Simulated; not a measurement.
# ZnS: vibrational heat capacity

ZnS, cubic, space group F4̄3m (No. 216), with a = 5.298 Å. The phonons behind the curve were computed with LDA from force constants that density-functional perturbation theory gave on 4 × 4 × 4 wavevectors (a plane-wave cutoff of 1143 eV and 8 × 8 × 8 k-points).

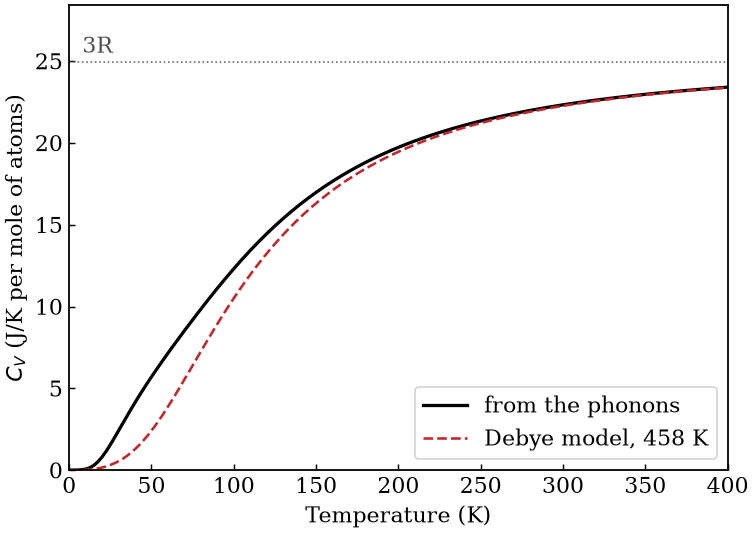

At 300 K the heat capacity is 22.3 J/K per mole of atoms, 90 % of the classical 3R = 24.9. It passes half of the classical value at 101 K. The highest phonon frequency is 352 cm⁻¹, which corresponds to 507 K: far below that temperature the stiffest modes are hardly excited. The dashed line is a Debye model with 458 K, taken from the second moment of the spectrum. It departs most near 55 K, where it is 3.3 J/K lower than the sum over the computed modes. The calculation is harmonic and at constant volume, so a measured heat capacity at constant pressure lies somewhat higher at high temperature.

The run (DFPT phonons, LDA, ZnS, 2 atoms, k-mesh 8×8×8, cutoff 1142.9 eV, q-mesh 4×4×4) took 5.5 min on 4 threads of Arm Neoverse V1, shared host.
